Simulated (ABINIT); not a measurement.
# Electron bands of KBr

KBr in the cubic space group Pm3̄m; a = 4.043 Å. These bands were calculated in ABINIT with the LDA functional (a plane-wave cutoff of 871 eV). Dots are the computed points. Zero is the top of the valence band.

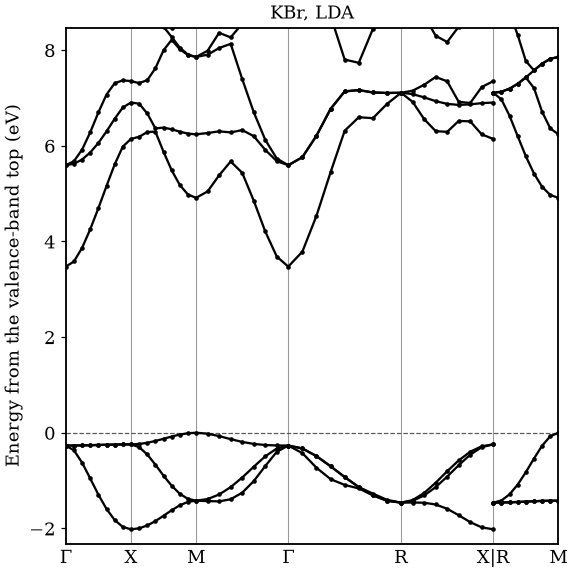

Along this path the valence-band top lies at M and the conduction-band bottom at Γ. That makes an indirect gap of 3.47 eV. Vertical transitions start at 3.74 eV, at Γ. The uppermost set of filled bands, three in number, spans 2.0 eV on these lines. LDA as a rule gives too small a gap, so the measured one is probably larger. The run leaves out spin–orbit coupling, which splits some of these bands by up to a few tenths of an eV. KBr normally takes another structure (Fm3̄m).

| point | highest filled (eV) | lowest empty (eV) | difference (eV) |
| --- | --- | --- | --- |
| Γ | −0.27 | 3.47 | 3.74 |
| X | −0.24 | 6.14 | 6.39 |
| M | 0.00 | 4.91 | 4.91 |
| R | −1.46 | 7.11 | 8.57 |

Wall times in the study that this comes from, which may hold more runs than are used here (ABINIT, LDA, KBr, 2 atoms, cutoff 32 Ha), all on 1 thread of Arm Neoverse V1, shared host:

| run | k-mesh | wall time |
| --- | --- | --- |
| SCF | 6×6×6 | 24 s |
| bands | – | 53 s |

Each time is that of one step. Some steps read the files of earlier runs, which need not all be listed here.
